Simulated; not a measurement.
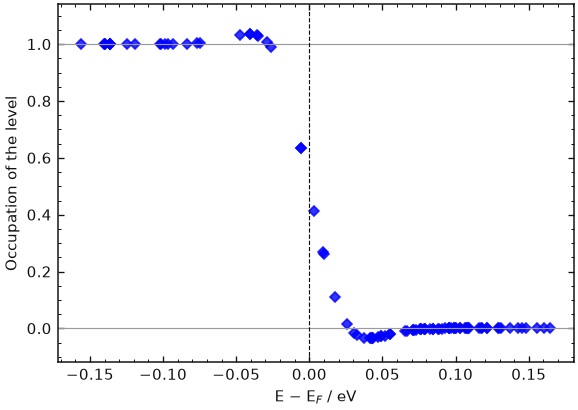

Occupations of the one-electron levels of the k mesh against their energy, from a run on TbCo₂Ge₂, space group I4/mmm (No. 139), 5 atoms in the cell, with the program.

### Which smearing scheme was used (Fermi-Dirac, Gaussian, Methfessel-Paxton or cold), and about what width?

Methfessel-Paxton smearing with a width of 0.033 eV. The occupations overshoot on both sides, up to 1.035 below the Fermi level and down to −0.035 above it; for the first-order scheme these extremes (±0.035) lie 1.22 widths, here 0.04 eV, from the Fermi level.

Timing: the run behind this (5 atoms in its input) took 37 s of wall time on one thread of Arm Neoverse V2, with a peak memory of 0.54 GiB. The host was shared, and the program was a development build.
